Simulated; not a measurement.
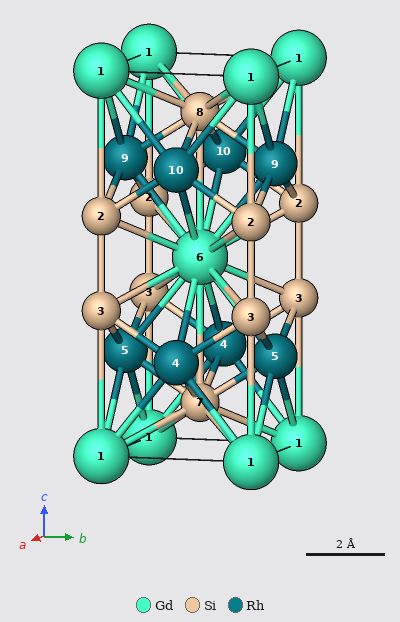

**Figure 1.** The structure as given in the input (ball-and-stick view of the cell of the calculation, seen slightly off an axis; atoms are numbered from 1 in the order of the input).

Single-point calculation, with input and output: GdRh₂Si₂ (part 1 of 2)

System: GdRh₂Si₂ (I4/mmm, 10 atoms in the cell).
Method: DFT PBE, scalar-relativistic, plane waves, PAW, spin-polarised.

The structure derives from a Materials Project entry. Figures and captions count atoms from 1; the log counts them from 0 in places.

### Input
```yaml
crystal:
  lattice:
    - [4.0704016271, 0.0, 0.0]
    - [0.0, 4.0704016271, 0.0]
    - [0.0, 0.0, 10.0631089405]
  atoms:
    - { symbol: Gd, position: [0.0, 0.0, 0.0], spin: 7.0 }
    - { symbol: Si, position: [0.0, 0.0, 0.6227322768] }
    - { symbol: Si, position: [0.0, 0.0, 0.3772677232] }
    - { symbol: Rh, position: [0.0, 0.5, 0.25] }
    - { symbol: Rh, position: [0.5, 0.0, 0.25] }
    - { symbol: Gd, position: [0.5, 0.5, 0.5], spin: -7.0 }
    - { symbol: Si, position: [0.5, 0.5, 1.1227322768] }
    - { symbol: Si, position: [0.5, 0.5, 0.8772677232] }
    - { symbol: Rh, position: [0.5, 1.0, 0.75] }
    - { symbol: Rh, position: [1.0, 0.5, 0.75] }
basis:
  ecutwfc: 420
  ecutrho_ratio: 4
kpoints:
  mp_grid: { grid: [8, 8, 4] }
hamiltonian:
  xc: pbe
scf:
  occupations: { method: gaussian, width: 0.05 }
  lower_state_search: "off"
output:
  forces: true
  stress: true
  eigenvalues: true
  populations: true
magnetization:
  spin_polarized: true
```

Run on 4 threads of Arm Neoverse V2, 24 GiB of memory available, shared host.

Command:
```bash
dft run input.yaml --threads 4 --pin off --max-ram 10240MiB --backend cpu --events-out ev --progress --plain --runs-dir out
```

### What the program printed
```
Gd: projections on atomic orbitals take those of the free atom [Kr 4d10] 4f7 5s2 5p6 5d1 6s2, of charge +0.00 (hamiltonian.pseudopotentials.projection_atoms); the dataset's partial waves leave at most 2.5e-4 of an orbital's norm unspanned inside its sphere
Engine: dft, aarch64-unknown-linux-gnu
Pseudopotentials: kind: paw
Pseudopotential: Gd, paw, valence charge 18, recommended cutoff 420 eV (normal), Gd.paw
Pseudopotential: Si, paw, valence charge 4, recommended cutoff 420 eV (normal), Si.paw
Pseudopotential: Rh, paw, valence charge 17, recommended cutoff 420 eV (normal), Rh.paw
Functional definition: PBE
  parameter kappa = 0.804
  parameter beta = 0.06672455060314922
  exchange = pbe_x(kappa = kappa, mu = beta*pi^2/3)
  correlation = pbe_c(beta = beta)
Crystal: 10 atoms, lattice volume = 166.727 Å³
Basis set: ecut = 420 eV, 3273 PW (Γ), exchange–correlation on 60×60×144 points (8 copies of the dense FFT grid, shifted against one another)
Bands: 81, of which v1, the nominal top of the filled ones, is band 60 counted from 1 (59 counted from 0)
Symmetry: 16 space group operations
Space group: P4/mmm (ITA 123), of the structure as read, at distance tolerance 5.5e-5 Å
Magnetic group: BNS 123.350 (UNI 1010), of the structure as read, at distance tolerance 5.5e-5 Å
k-points: 45 of 256
Non-local potential: Gd, projectors of the file, l = 0: 3, l = 1: 2, l = 2: 2, l = 3: 3
Non-local potential: Si, projectors of the file, l = 0: 2, l = 1: 2, l = 2: 2
Non-local potential: Rh, projectors of the file, l = 0: 3, l = 1: 2, l = 2: 2, l = 3: 1
PAW form: soft (Blöchl's): semilocal exchange-correlation on the pseudo side does not see the compensation charge
PAW one-centre angular grid: Gd, 590 points (default); XC on 64 Gauss nodes
PAW one-centre angular grid: Si, 110 points (default); XC on 64 Gauss nodes
PAW one-centre angular grid: Rh, 590 points (default); XC on 64 Gauss nodes
Initial density: superposition of atomic densities (chi_scale 0.1, normalization cell, long waves kept (reshape's long-wave potential 0.00 eV rms))
Starting moments: Σ|m| = 14 μB on 2 of 10 sites
Starting magnetic order: antiferromagnet; a translation exchanges its spin sublattices: spin-degenerate at every k-point
Initial wavefunctions: pseudopotential atomic-orbital guess
Functional: x = pbe(κ = 0.804, μ = 0.2195149727645171), c = pbe(β = 0.06672455060314922)
SCF iter   1: F=—  HF=-46850.287639 eV  |F-HF|=—  |Δ(HF+E_count)|=         —  Δρ=3.88e-1 (↑3.88e-1 ↓3.88e-1)  dr2=1.22e3  dr2_m=4.58e1  M=0.000 μB ∫|m|=2.005 μB  β_m=0.03  ethr=3.10e-3  ⟨swp⟩=6.0  Hψ=13769  notcnv=0  defer=24
Mixer restart at iter 1: flushing history
preconditioner: auto → Kerker (q_TF=auto, 2.583 Å⁻¹)  [metal: Δε(μ)=0.006 eV  Ē_g=8.382 eV  σ=0.050 eV  W_gap=0.07  n_scr=56 (ndim 8)  ℏωp=26.4 eV  f_vac=0.000  D(μ)=9.15/eV (n_scr^D=86)]
spin=Collinear: Kerker preconditioning applied to the charge; magnetization (m = ρ↑ − ρ↓) channel mixes plain (no charge-response kernel on spin).
SCF iter   2: F=—  HF=-46834.818896 eV  |F-HF|=—  |Δ(HF+E_count)|=    1.55e1  Δρ=1.61e-1 (↑1.61e-1 ↓1.61e-1)  dr2=8.37e1  dr2_m=2.88e1  M=0.000 μB ∫|m|=14.180 μB  β_m=1.00  ethr=3.10e-3  ⟨swp⟩=3.6  Hψ=6992  notcnv=0  defer=548
SCF iter   3: F=—  HF=-46836.540908 eV  |F-HF|=—  |Δ(HF+E_count)|=    1.72e0  Δρ=4.24e-1 (↑4.24e-1 ↓4.24e-1)  dr2=9.89e2  dr2_m=1.05e2  M=0.000 μB ∫|m|=1.414 μB  β_m=0.03  ethr=3.10e-3  ⟨swp⟩=3.2  Hψ=9222  notcnv=0  defer=422
Mixer restart at iter 3: flushing history
SCF iter   4: F=—  HF=-46823.166383 eV  |F-HF|=—  |Δ(HF+E_count)|=    1.34e1  Δρ=4.64e-2 (↑4.64e-2 ↓4.64e-2)  dr2=1.81e1  dr2_m=8.94e-1  M=0.000 μB ∫|m|=13.111 μB  β_m=1.00  ethr=3.10e-3  ⟨swp⟩=3.6  Hψ=6967  notcnv=0  defer=514
SCF iter   5: F=—  HF=-46826.691778 eV  |F-HF|=—  |Δ(HF+E_count)|=    3.53e0  Δρ=3.84e-2 (↑3.84e-2 ↓3.84e-2)  dr2=1.05e1  dr2_m=6.40e-1  M=0.000 μB ∫|m|=12.974 μB  β_m=1.00  ethr=3.10e-3  ⟨swp⟩=2.4  Hψ=6719  notcnv=0  defer=437
SCF iter   6: F=—  HF=-46828.380474 eV  |F-HF|=—  |Δ(HF+E_count)|=    1.69e0  Δρ=4.63e-2 (↑4.63e-2 ↓4.63e-2)  dr2=4.12e-1  dr2_m=3.19e0  M=0.000 μB ∫|m|=14.228 μB  β_m=1.00  ethr=3.10e-3  ⟨swp⟩=2.0  Hψ=3652  notcnv=0  defer=437
SCF iter   7: F=—  HF=-46828.041535 eV  |F-HF|=—  |Δ(HF+E_count)|=   3.39e-1  Δρ=1.26e-2 (↑1.26e-2 ↓1.26e-2)  dr2=4.43e-1  dr2_m=1.38e-1  M=0.000 μB ∫|m|=14.658 μB  β_m=1.00  ethr=3.44e-4  ⟨swp⟩=3.0  Hψ=6925  notcnv=0  defer=449
SCF iter   8: F=—  HF=-46828.972346 eV  |F-HF|=—  |Δ(HF+E_count)|=   9.31e-1  Δρ=6.77e-3 (↑6.77e-3 ↓6.77e-3)  dr2=3.20e-1  dr2_m=9.70e-4  M=0.000 μB ∫|m|=14.753 μB  β_m=0.30  ethr=3.44e-4  ⟨swp⟩=3.1  Hψ=5523  notcnv=0  defer=449
Mixer restart at iter 8: flushing history
spin-set hold released at iteration 8 (site moments contracting): the magnetisation degrees of freedom join the quasi-Newton model from the next iteration; the mixer history was flushed
SCF iter   9: F=—  HF=-46829.652070 eV  |F-HF|=—  |Δ(HF+E_count)|=   6.80e-1  Δρ=2.33e-3 (↑2.33e-3 ↓2.33e-3)  dr2=4.55e-2  dr2_m=1.00e-4  M=0.000 μB ∫|m|=14.706 μB  β_m=0.65  ethr=2.67e-4  ⟨swp⟩=3.1  Hψ=6047  notcnv=0  defer=447
SCF iter  10: F=—  HF=-46830.595611 eV  |F-HF|=—  |Δ(HF+E_count)|=   9.44e-1  Δρ=8.18e-3 (↑8.18e-3 ↓8.18e-3)  dr2=4.96e-1  dr2_m=1.77e-3  M=0.000 μB ∫|m|=14.787 μB  β_m=0.51  ethr=3.79e-5  ⟨swp⟩=3.5  Hψ=6883  notcnv=0  defer=643
SCF iter  11: F=—  HF=-46830.381582 eV  |F-HF|=—  |Δ(HF+E_count)|=   2.14e-1  Δρ=1.36e-3 (↑1.36e-3 ↓1.36e-3)  dr2=1.49e-2  dr2_m=4.01e-4  M=0.000 μB ∫|m|=14.742 μB  β_m=0.58  ethr=3.79e-5  ⟨swp⟩=4.0  Hψ=8970  notcnv=0  defer=539
SCF iter  12: F=—  HF=-46830.378390 eV  |F-HF|=—  |Δ(HF+E_count)|=   3.19e-3  Δρ=3.21e-4 (↑3.21e-4 ↓3.21e-4)  dr2=8.85e-4  dr2_m=3.68e-5  M=0.000 μB ∫|m|=14.730 μB  β_m=0.73  ethr=1.24e-5  ⟨swp⟩=2.2  Hψ=6370  notcnv=0  defer=502
SCF iter  13: F=—  HF=-46830.378231 eV  |F-HF|=—  |Δ(HF+E_count)|=   1.59e-4  Δρ=1.51e-4 (↑1.51e-4 ↓1.51e-4)  dr2=1.35e-4  dr2_m=1.17e-5  M=0.000 μB ∫|m|=14.730 μB  β_m=0.87  ethr=7.37e-7  ⟨swp⟩=2.0  Hψ=5538  notcnv=0  defer=502
SCF iter  14: F=—  HF=-46830.378284 eV  |F-HF|=—  |Δ(HF+E_count)|=   5.30e-5  Δρ=1.37e-4 (↑1.37e-4 ↓1.37e-4)  dr2=1.04e-4  dr2_m=9.39e-6  M=0.000 μB ∫|m|=14.728 μB  β_m=0.86  ethr=1.12e-7  ⟨swp⟩=2.0  Hψ=5127  notcnv=0  defer=502
SCF iter  15: F=—  HF=-46830.378269 eV  |F-HF|=—  |Δ(HF+E_count)|=   1.55e-5  Δρ=1.84e-5 (↑1.84e-5 ↓1.84e-5)  dr2=2.79e-6  dr2_m=9.69e-8  M=0.000 μB ∫|m|=14.729 μB  β_m=0.90  ethr=8.63e-8  ⟨swp⟩=2.0  Hψ=4967  notcnv=0  defer=502
SCF iter  16: F=—  HF=-46830.378246 eV  |F-HF|=—  |Δ(HF+E_count)|=   2.24e-5  Δρ=1.67e-5 (↑1.67e-5 ↓1.67e-5)  dr2=2.62e-6  dr2_m=4.29e-8  M=0.000 μB ∫|m|=14.730 μB  β_m=0.85  ethr=2.32e-9  ⟨swp⟩=2.0  Hψ=5340  notcnv=0  defer=502
SCF iter  17: F=—  HF=-46830.378246 eV  |F-HF|=—  |Δ(HF+E_count)|=   2.67e-7  Δρ=8.13e-6 (↑8.13e-6 ↓8.13e-6)  dr2=3.28e-7  dr2_m=3.44e-8  M=0.000 μB ∫|m|=14.730 μB  β_m=0.93  ethr=2.18e-9  ⟨swp⟩=2.0  Hψ=5119  notcnv=0  defer=502
SCF iter  18: F=-46830.378246 eV  HF=-46830.378246 eV  |F-HF|=1.94e-8  |Δ(HF+E_count)|=   6.74e-8  Δρ=1.68e-6 (↑1.68e-6 ↓1.68e-6)  dr2=2.09e-8  dr2_m=1.07e-9  M=0.000 μB ∫|m|=14.730 μB  ethr=8.33e-11  ⟨swp⟩=12.4  Hψ=18352  notcnv=0
SCF 1 converged in 18 iterations: F = -46830.378246 eV  dr2 = 2.09e-8
  greatest PAW one-centre occupation: 1.000 electrons in one spin orbital (limit 2), on the Rh atom at site 9 (counted from 0), in its partial waves of l = 0
```

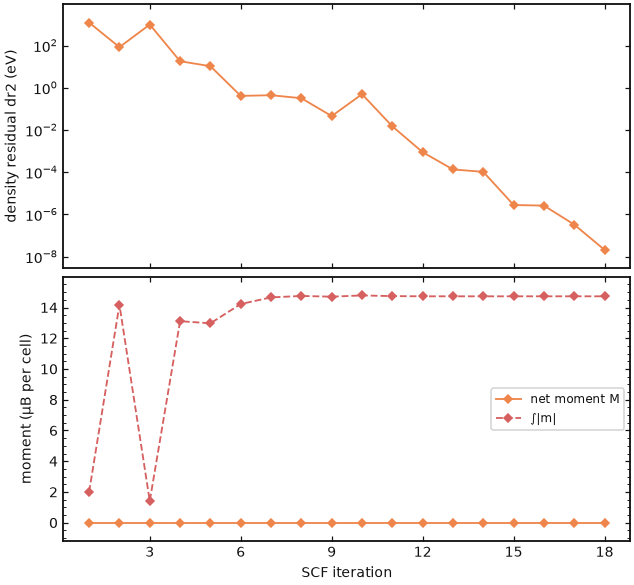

**Figure 2.** Convergence of the self-consistent field: density residual dr2 and magnetic moment against the SCF iteration. The residual falls unevenly and jumps up by a factor of two or more 2 times on the way down. The net moment stays at 0.0 μB per cell.

```
SCF converged after 18 iterations
Magnetization: 0.0000 μB (60.0000 up, 60.0000 down)
Absolute magnetization: 14.7315 μB (∫|ρ↑−ρ↓|, with the PAW one-centre terms)
Spin contamination: 7.2688 ħ² per cell (⟨S²⟩ above its minimum at these occupations)
Per-site moments (μB) at R_I (Å): [(7.021197476978647, 1.2919535783756877), (-0.00363829654291885, 0.9919109353922921), (-0.00363829654291819, 0.9919109353922922), (1.975804934633142e-17, 0.9919109353922921), (-2.2349933107238137e-16, 0.9919109353922921), (-7.021197476978647, 1.2919535783756877), (0.0036382965429191654, 0.9919109353922921), (0.0036382965429175036, 0.9919109353922922), (-1.2307759300519408e-16, 0.9919109353922921), (1.3990596714520969e-16, 0.9919109353922921)]
Free energy (F): -46830.378246 eV
Harris-Foulkes:  -46830.378246 eV  (|F-HF|=1.94e-8)
Internal energy: -46830.372699 eV  (E = F + TS)
E sigma→0 (E₀):  -46830.375473 eV
Entropy (-TS):   -0.005546 eV (-0.555 meV/atom)
Fermi energy:    15.896465 eV
--- Per-component energies (eV) ---
  E_band       = -561.144587
  E_kinetic    = 3280.273692
  E_local      = -13062.378096  (includes V_loc(G=0)·N_el)
  E_nonlocal   = 2093.122207
  E_hartree    = 5126.032573
  E_xc         = -1585.638722
  E_vxc        = -1821.563160  (∫ρ·V_xc dr)
  E_paw        = -29297.516752  (= ΣΔE_a)
  E_vpaw       = -1302.668665  (= ΣTr[D̂ρ^β])
  E_aug_tail   = 0.003575  (compensation charges beyond the density's cutoff)
  E_ewald      = -13384.271176
  E_smearing   = -0.005546  (= −TS)
  E_closure    = 0.000000  (closes the sum)
  Σ components = -46830.378246   (vs F -46830.378246, Δ=0.00e0)
--- Forces (eV/Å), atoms counted from 1 ---
  atom   1  Gd     0.00000000     0.00000000     0.00000000
  atom   2  Si    -0.00000000     0.00000000     0.01808869
  atom   3  Si     0.00000000     0.00000000    -0.01808869
  atom   4  Rh     0.00000000     0.00000000    -0.00000000
  atom   5  Rh    -0.00000000     0.00000000    -0.00000000
  atom   6  Gd     0.00000000    -0.00000000    -0.00000000
  atom   7  Si    -0.00000000     0.00000000     0.01808869
  atom   8  Si     0.00000000     0.00000000    -0.01808869
  atom   9  Rh     0.00000000     0.00000000     0.00000000
  atom  10  Rh    -0.00000000     0.00000000     0.00000000
  max |Σ_I F_I| component: 1.73e-18 eV/Å
```
